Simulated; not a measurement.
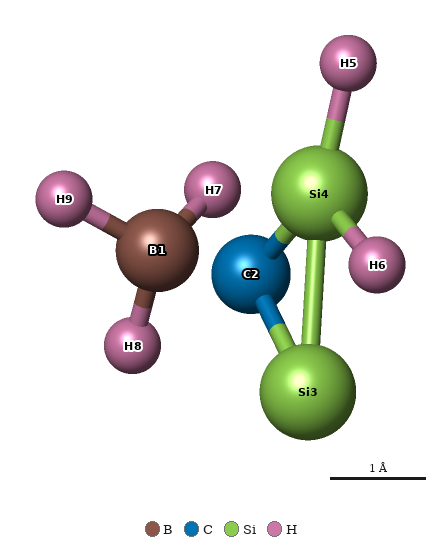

Figure 1. The starting structure (ball-and-stick view, seen at a tilt; atoms are numbered from 1 in the order of the input). Bond lengths as drawn: B–H 1.15 Å, C–Si 1.46 to 1.76 Å, H–Si 1.42 Å and Si–Si 2.10 Å.

**Run report: CH$_{5}$BSi$_{2}$, geometry relaxation (part 1 of 2)**

System: CH$_{5}$BSi$_{2}$.
Method: RKS PBE-D4/def2-SVP.

Figures and captions count atoms from 1; the log counts them from 0 in places.

## Input file
```yaml
crystal:
  periodic: [false, false, false]
  atoms:
    - {symbol: B, position_ang: [-0.881391, -1.233660, 0.147578]}
    - {symbol: C, position_ang: [0.430927, 0.042996, 0.104382]}
    - {symbol: Si, position_ang: [2.128348, 0.330098, 0.480321]}
    - {symbol: Si, position_ang: [0.529623, 1.434714, -0.312060]}
    - {symbol: H, position_ang: [-0.275904, 2.463262, -0.868490]}
    - {symbol: H, position_ang: [1.834355, 1.958627, -0.113090]}
    - {symbol: H, position_ang: [-1.393160, -1.323202, -0.878373]}
    - {symbol: H, position_ang: [-0.456151, -2.264643, 0.428194]}
    - {symbol: H, position_ang: [-1.677697, -0.950941, 0.927621]}
basis:
  gaussian: {orbitals: def2-SVP}
hamiltonian: {xc: pbe, dispersion: d4}
relax: {f_tol: 0.03, max_steps: 250}
```

Machine: 2 threads of Arm Neoverse V1, 23 GiB of memory available, shared host.

Launch command:
```bash
dft run in.yaml --threads 2 --pin off --events-out ev --progress --plain --max-ram 4352MiB
```

## Output
```
Functional definition: PBE
  name "PBE"
  cite "Perdew, Burke & Ernzerhof, Phys. Rev. Lett. 77, 3865 (1996) doi:10.1103/PhysRevLett.77.3865"
  parent pbe
  parameter kappa = 0.804
  parameter beta = 0.06672455060314922
  exchange = pbe_x(kappa = kappa, mu = beta*pi^2/3)
  correlation = pbe_c(beta = beta)
994 factors; their error is unknown
mean field evaluation 1: about -17507.5239 eV, gradient 7.7e1 eV
mean field evaluation 2: about -17275.4893 eV, gradient 1.9e2 eV
mean field evaluation 4: about -17522.4833 eV, gradient 2.6e1 eV
mean field evaluation 8: about -17525.1708 eV, gradient 2.7e-1 eV
mean field evaluation 16: about -17525.0997 eV, gradient 1.9e-3 eV
mean field -17525.09966766 eV, -644.0355338474 hartree, gradient 1.6e-5 eV, S^2 0.000000; 0 other end points of the search recorded, 0 dependent functions left out
the calculation of the forces begins
reference -17525.09970545 eV, -644.0355352359 hartree; 22, 22 occupied and 67, 67 virtual orbitals, 994 factors
relax step   1: F+E_penalty+E_count = -17525.32557498 eV  Δ(F+E_penalty+E_count) = +0.000e0 eV  max|allowed force component| = 1.677e1 eV/Å  Δτ_max = 0.0000 Å  (29 SCF iters, accepted)
these checks for a lower state are left out or cut short: starts, cluster_reference, orbital_swaps, neighbouring_geometries, increment
994 factors; their error is unknown
mean field -17527.67027470 eV, -644.1300019137 hartree, gradient 2.5e-5 eV, S^2 0.000000; 0 other end points of the search recorded, 0 dependent functions left out
[... from here on the field's lines of each further geometry are left out, up to the last ...]
relax step   2: F+E_penalty+E_count = -17527.90046746 eV  Δ(F+E_penalty+E_count) = -2.575e0 eV  max|allowed force component| = 7.218e0 eV/Å  Δτ_max = 0.1844 Å  (35 SCF iters, accepted)
relax step   3: F+E_penalty+E_count = -17528.66439076 eV  Δ(F+E_penalty+E_count) = -7.639e-1 eV  max|allowed force component| = 2.036e0 eV/Å  Δτ_max = 0.1291 Å  (30 SCF iters, accepted)
relax step   4: F+E_penalty+E_count = -17528.77060453 eV  Δ(F+E_penalty+E_count) = -1.062e-1 eV  max|allowed force component| = 3.088e-1 eV/Å  Δτ_max = 0.2000 Å  (30 SCF iters, accepted)
relax step   5: F+E_penalty+E_count = -17528.78822832 eV  Δ(F+E_penalty+E_count) = -1.762e-2 eV  max|allowed force component| = 4.266e-1 eV/Å  Δτ_max = 0.1348 Å  (31 SCF iters, accepted)
relax step   6: F+E_penalty+E_count = -17528.82009136 eV  Δ(F+E_penalty+E_count) = -3.186e-2 eV  max|allowed force component| = 5.651e-1 eV/Å  Δτ_max = 0.1294 Å  (32 SCF iters, accepted)
relax step   7: F+E_penalty+E_count = -17528.92407834 eV  Δ(F+E_penalty+E_count) = -1.040e-1 eV  max|allowed force component| = 6.844e-1 eV/Å  Δτ_max = 0.1982 Å  (37 SCF iters, accepted)
relax step   8: F+E_penalty+E_count = -17529.22777637 eV  Δ(F+E_penalty+E_count) = -3.037e-1 eV  max|allowed force component| = 9.843e-1 eV/Å  Δτ_max = 0.1948 Å  (36 SCF iters, accepted)
relax step   9: F+E_penalty+E_count = -17529.65531098 eV  Δ(F+E_penalty+E_count) = -4.275e-1 eV  max|allowed force component| = 1.158e0 eV/Å  Δτ_max = 0.1948 Å  (35 SCF iters, accepted)
relax step  10: F+E_penalty+E_count = -17529.94442482 eV  Δ(F+E_penalty+E_count) = -2.891e-1 eV  max|allowed force component| = 4.277e-1 eV/Å  Δτ_max = 0.1943 Å  (31 SCF iters, accepted)
relax step  11: F+E_penalty+E_count = -17530.04687584 eV  Δ(F+E_penalty+E_count) = -1.025e-1 eV  max|allowed force component| = 4.255e-1 eV/Å  Δτ_max = 0.1935 Å  (30 SCF iters, accepted)
relax step  12: F+E_penalty+E_count = -17530.09458161 eV  Δ(F+E_penalty+E_count) = -4.771e-2 eV  max|allowed force component| = 6.185e-1 eV/Å  Δτ_max = 0.1630 Å  (29 SCF iters, accepted)
relax step  13: F+E_penalty+E_count = -17530.06051764 eV  Δ(F+E_penalty+E_count) = +3.406e-2 eV  max|allowed force component| = 1.196e0 eV/Å  Δτ_max = 0.1585 Å  (30 SCF iters, rejected (line search))
relax step  14: F+E_penalty+E_count = -17530.13842120 eV  Δ(F+E_penalty+E_count) = -4.384e-2 eV  max|allowed force component| = 3.414e-1 eV/Å  Δτ_max = 0.0771 Å  (30 SCF iters, accepted)
relax step  15: F+E_penalty+E_count = -17530.15921063 eV  Δ(F+E_penalty+E_count) = -2.079e-2 eV  max|allowed force component| = 1.339e-1 eV/Å  Δτ_max = 0.1000 Å  (29 SCF iters, accepted)
relax step  16: F+E_penalty+E_count = -17530.17297197 eV  Δ(F+E_penalty+E_count) = -1.376e-2 eV  max|allowed force component| = 2.216e-1 eV/Å  Δτ_max = 0.1500 Å  (30 SCF iters, accepted)
relax step  17: F+E_penalty+E_count = -17530.17502408 eV  Δ(F+E_penalty+E_count) = -2.052e-3 eV  max|allowed force component| = 1.194e-1 eV/Å  Δτ_max = 0.0389 Å  (29 SCF iters, accepted)
relax step  18: F+E_penalty+E_count = -17530.17768923 eV  Δ(F+E_penalty+E_count) = -2.665e-3 eV  max|allowed force component| = 4.442e-2 eV/Å  Δτ_max = 0.0135 Å  (31 SCF iters, accepted)
relax step  19: F+E_penalty+E_count = -17530.17738124 eV  Δ(F+E_penalty+E_count) = +3.080e-4 eV  max|allowed force component| = 4.488e-2 eV/Å  Δτ_max = 0.0285 Å  (30 SCF iters, rejected (line search))
the calculation of the forces begins
reference -17529.93351174 eV, -644.2131743409 hartree; 22, 22 occupied and 67, 67 virtual orbitals, 994 factors
relax step  20: F+E_penalty+E_count = -17530.17784091 eV  Δ(F+E_penalty+E_count) = -1.517e-4 eV  max|allowed force component| = 3.670e-3 eV/Å  Δτ_max = 0.0042 Å  (23 SCF iters, accepted)
994 factors; their error is unknown
mean field evaluation 160: about -17401.1360 eV, gradient 1.6e2 eV
```

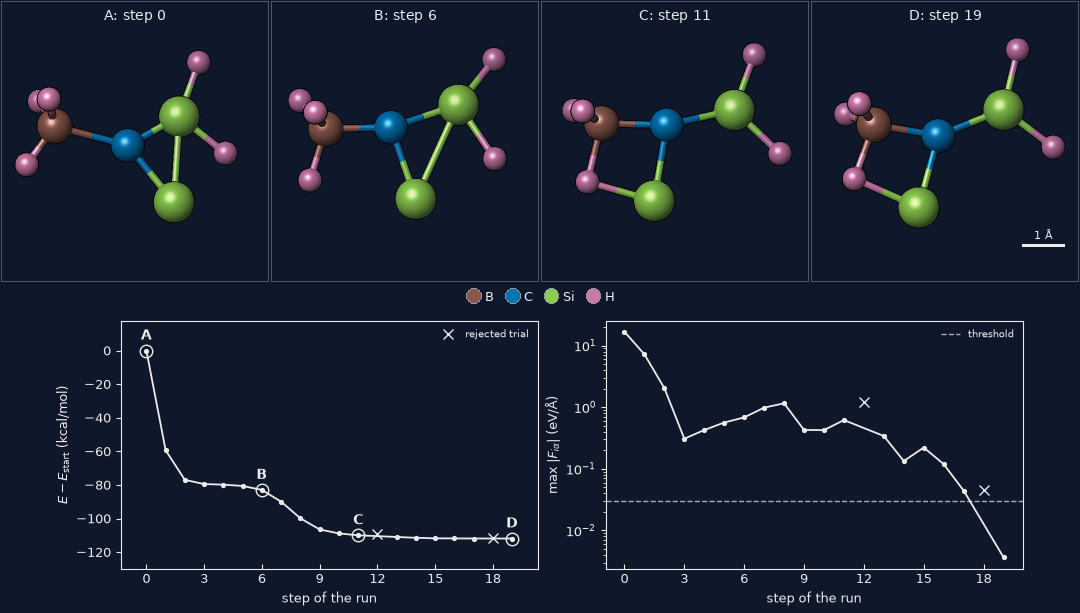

Figure 2. Frames of the relaxation (ball-and-stick view, seen at a tilt) above the curves, on which the letters mark them (the first geometry is step 0 here and step 1 in the log).

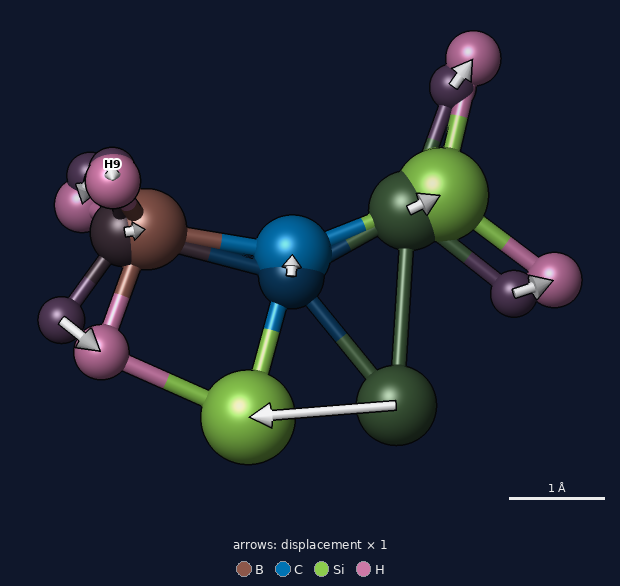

Figure 3. Start (faint) and end (solid) with the displacements as white arrows, at true length (ball-and-stick view, seen at a tilt). The two geometries are laid on each other by the best rigid fit. The atom that moves furthest after the best rigid fit is Si3 (1.58 Å). Largest moves by element: Si 1.58 Å, H 0.55 Å, C 0.24 Å, B 0.23 Å. Among the contacts that change: Si3–H8 3.663 → 1.704 Å, Si3–Si4 2.099 → 3.174 Å, C2–Si4 1.456 → 1.722 Å, B1–H8 1.150 → 1.402 Å. Bonds break: Si3–Si4 (2.10 → 3.17 Å). Among the angles that change: B1–C2–Si3 143.0° → 83.2°, Si3–C2–Si4 80.8° → 127.6°, C2–Si4–H5 140.0° → 125.6°. After 19 geometry steps the energy has fallen by 111.9 kcal/mol. The largest force component goes from 17 to 0.0037 eV/Å. The line search rejected the trial steps at points 12, 18 (counted from 0) and went back. (Atoms are counted from 1 in the order of the input.)

```
mean field -17529.93347434 eV, -644.2131729665 hartree, gradient 2.1e-5 eV, S^2 0.000000; 1 other end points of the search recorded, 0 dependent functions left out
the calculation of the forces begins
reference -17529.93351174 eV, -644.2131743409 hartree; 22, 22 occupied and 67, 67 virtual orbitals, 994 factors
Total energy: -17530.17787832 eV, -644.2221546468 hartree
Atom 0 at    -0.796720    -1.020982     0.110181 Å, force     0.002470     0.000715     0.002174 eV/Å
Atom 1 at     0.246916     0.165862     0.007059 Å, force    -0.001850    -0.003354     0.000421 eV/Å
Atom 2 at     1.405568    -1.087008     0.626193 Å, force    -0.002036    -0.000059    -0.000709 eV/Å
Atom 3 at     0.586919     1.808110    -0.384093 Å, force     0.001114     0.003670     0.000449 eV/Å
Atom 4 at    -0.407129     2.808980    -0.892660 Å, force     0.000169     0.000691    -0.000760 eV/Å
Atom 5 at     1.965178     2.378493    -0.235353 Å, force    -0.000366     0.000443    -0.000653 eV/Å
Atom 6 at    -1.163562    -1.547143    -0.936090 Å, force     0.000542    -0.000204    -0.001936 eV/Å
Atom 7 at     0.009024    -2.063254     0.589787 Å, force     0.000568    -0.003070     0.000249 eV/Å
Atom 8 at    -1.607244    -0.985808     1.031059 Å, force    -0.000610     0.001168     0.000765 eV/Å
Dipole moment:     0.377675     0.421145    -0.034869 e Å
```

## Trajectory as extended XYZ (Å, eV, eV/Å), 20 frames, from step=1 to step=20
```
9
Properties=species:S:1:pos:R:3:forces:R:3 step=1 energy=-17525.32557
B    -0.8814   -1.2337    0.1476    2.6002   1.4451   0.0667
C     0.4309    0.0430    0.1044   -3.2119 -16.7732   4.5069
Si    2.1283    0.3301    0.4803    3.5645  -2.6666   1.8251
Si    0.5296    1.4347   -0.3121   -3.7252  15.4343  -5.9621
H    -0.2759    2.4633   -0.8685   -0.7465   1.2911  -0.6253
H     1.8344    1.9586   -0.1131    2.3514   1.4916   0.1893
H    -1.3932   -1.3232   -0.8784   -0.7073   0.3851  -2.1003
H    -0.4562   -2.2646    0.4282    1.1464  -1.6846   0.5770
H    -1.6777   -0.9509    0.9276   -1.2716   1.0772   1.5227
9
Properties=species:S:1:pos:R:3:forces:R:3 step=2 energy=-17527.90047
B    -0.8356   -1.2724    0.1638    1.2279   1.1873  -0.1602
C     0.3504   -0.0576    0.1173   -1.5546  -7.2178   1.9086
Si    2.0828    0.1811    0.5171    1.6005  -1.1154   0.7675
Si    0.4433    1.4502   -0.3400   -1.3930   6.8169  -2.5682
H    -0.3581    2.5386   -0.9177   -0.1947   0.4105  -0.1982
H     1.8397    1.9509   -0.1064    0.8441   0.4908   0.1076
H    -1.3002   -1.1888   -0.9638   -0.3277  -0.1163  -0.2687
H    -0.3758   -2.3435    0.4617    0.2006  -0.5078   0.1635
H    -1.6075   -0.8012    0.9840   -0.4030   0.0520   0.2481
9
Properties=species:S:1:pos:R:3:forces:R:3 step=3 energy=-17528.66439
B    -0.7867   -1.2659    0.1650    0.1468   0.3189  -0.1450
C     0.3168   -0.0915    0.1201   -0.4735  -1.8796   0.4579
Si    2.0863    0.0893    0.5297    0.3321  -0.2939   0.1632
Si    0.4227    1.5262   -0.3702   -0.1120   2.0358  -0.6768
H    -0.3550    2.6595   -0.9627    0.0382   0.0192  -0.0101
H     1.8833    1.9898   -0.0802   -0.0326  -0.0254   0.0222
H    -1.3615   -1.2523   -0.9413    0.0335  -0.0530   0.0749
H    -0.3349   -2.3609    0.4835    0.0854  -0.0721   0.0551
H    -1.6322   -0.8370    0.9722   -0.0179  -0.0499   0.0586
9
Properties=species:S:1:pos:R:3:forces:R:3 step=4 energy=-17528.77061
B    -0.7935   -1.2816    0.1656    0.0897   0.0123  -0.0489
C     0.2194   -0.0592    0.0796    0.2335   0.3088   0.0774
Si    2.0132    0.0092    0.4989   -0.2186  -0.1359  -0.0072
Si    0.4302    1.6288   -0.3950   -0.1840  -0.2358   0.0141
H    -0.2374    2.8072   -1.0289   -0.0212   0.0690  -0.0350
H     1.8855    1.9985   -0.0188    0.0600  -0.0716   0.0190
H    -1.4032   -1.3618   -0.9085   -0.0483  -0.0222  -0.0284
H    -0.2445   -2.3411    0.4990    0.0781   0.0453  -0.0036
H    -1.6307   -0.9426    1.0242    0.0107   0.0300   0.0127
9
Properties=species:S:1:pos:R:3:forces:R:3 step=5 energy=-17528.78823
B    -0.7913   -1.2797    0.1450    0.1177   0.0839   0.1320
C     0.1683   -0.0232    0.0831   -0.0234   0.4265  -0.2676
Si    1.9455   -0.0409    0.5202   -0.1595  -0.0458  -0.0472
Si    0.4144    1.6570   -0.4036    0.0142  -0.3506   0.1392
H    -0.1957    2.8609   -1.0594    0.0319   0.0123  -0.0298
H     1.8898    1.9371    0.0016   -0.0010   0.0518   0.0270
H    -1.4596   -1.4120   -0.8894    0.1166  -0.0177  -0.0203
H    -0.1258   -2.2793    0.4830   -0.1348  -0.0506  -0.0217
H    -1.6066   -0.9626    1.0356    0.0383  -0.1099   0.0885
```

Time and hardware: the run behind this (9 atoms in its input) needed 32 s (wall time) on 2 threads of Arm Neoverse V1. The machine was shared, so the time is rough. The program was a development build.
